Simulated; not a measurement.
# Atoms in MnF₃

MnF₃ in the monoclinic space group C2/c; a = 9.150 Å, b = 5.328 Å, c = 5.368 Å and β = 124.5°. The picture shows the structure after relaxing cell and atoms with r²SCAN.

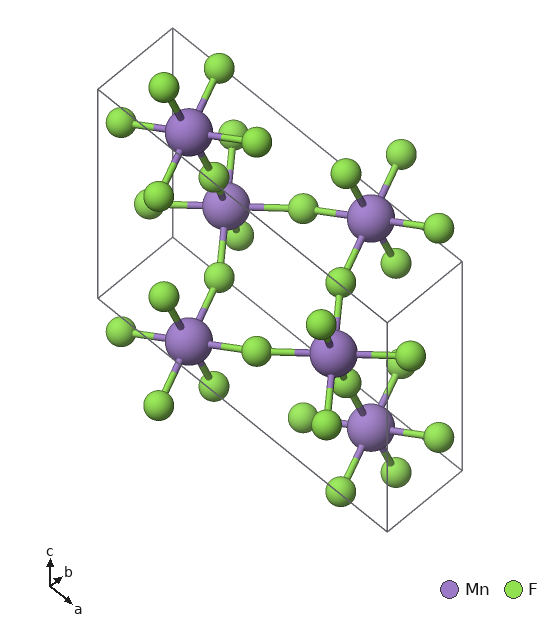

Thin lines mark the conventional cell. Atoms beyond the cell are drawn where they complete the neighbours of those inside.

## Read from the plot

1. How many F atoms surround each Mn, and how are they arranged?
2. And seen from F: to which atoms is it bound?
3. Which formula do these two numbers give?

## Answers

1. Six F, at the corners of an octahedron, 1.87–1.96 Å away.
2. To two Mn.
3. Each Mn has 6 bonds to F and each F has 2 to Mn, so there are 6/2 = 3 F for each Mn: MnF₃.

Whether MnF₃ takes this structure at room conditions isn't tested here.

The run (cell relaxation, r2SCAN, spin-polarised, MnF3, 8 atoms, k-mesh 6×6×6, cutoff 500 eV) took 7.9 min on 1 thread of AMD EPYC 9R45 (Zen 5), shared host.
